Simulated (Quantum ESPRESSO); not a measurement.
# Infrared lines of BAs

BAs in the cubic space group F4̄3m; a = 4.819 Å. The modes were computed with PBE in Quantum ESPRESSO (a plane-wave cutoff of 544 eV and 8 × 8 × 8 k-points), at the computed lattice constants. Each line is drawn with a width of 8 cm⁻¹, chosen for the plot; the lines are those of transverse modes, and the longitudinal ones of polar modes lie higher.

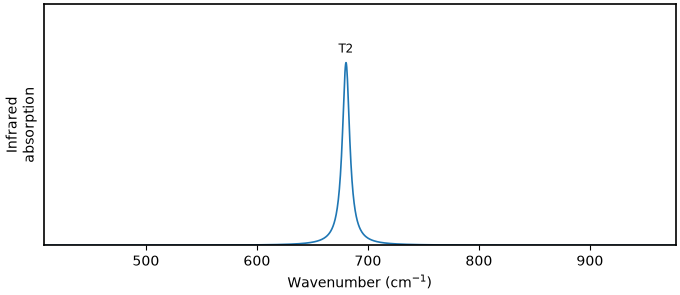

With two atoms in the primitive cell there are 3 optical modes. The two transverse ones lie at 680.3 cm⁻¹; the longitudinal one is lifted by its electric field.

Wall times in the study that this comes from, which may hold more runs than are used here (PBE, BAs, 2 atoms, k-mesh 8×8×8, cutoff 40 Ry), on shared hosts:

| program | run | hardware | wall time |
| --- | --- | --- | --- |
| Quantum ESPRESSO's pw.x | SCF | 4 MPI ranks of Intel Xeon at 2.70GHz | 3.2 s |
| Quantum ESPRESSO's ph.x | phonons by linear response | 4 MPI ranks of Intel Xeon at 2.70GHz | 19 s |
| Quantum ESPRESSO's dynmat.x | zone-centre modes, IR and Raman | 1 thread of Intel Xeon at 2.70GHz | 0.68 s |

Each time is that of one step. Some steps read the files of earlier runs, which need not all be listed here.

[This study's Quantum ESPRESSO runs used version 7.5.]
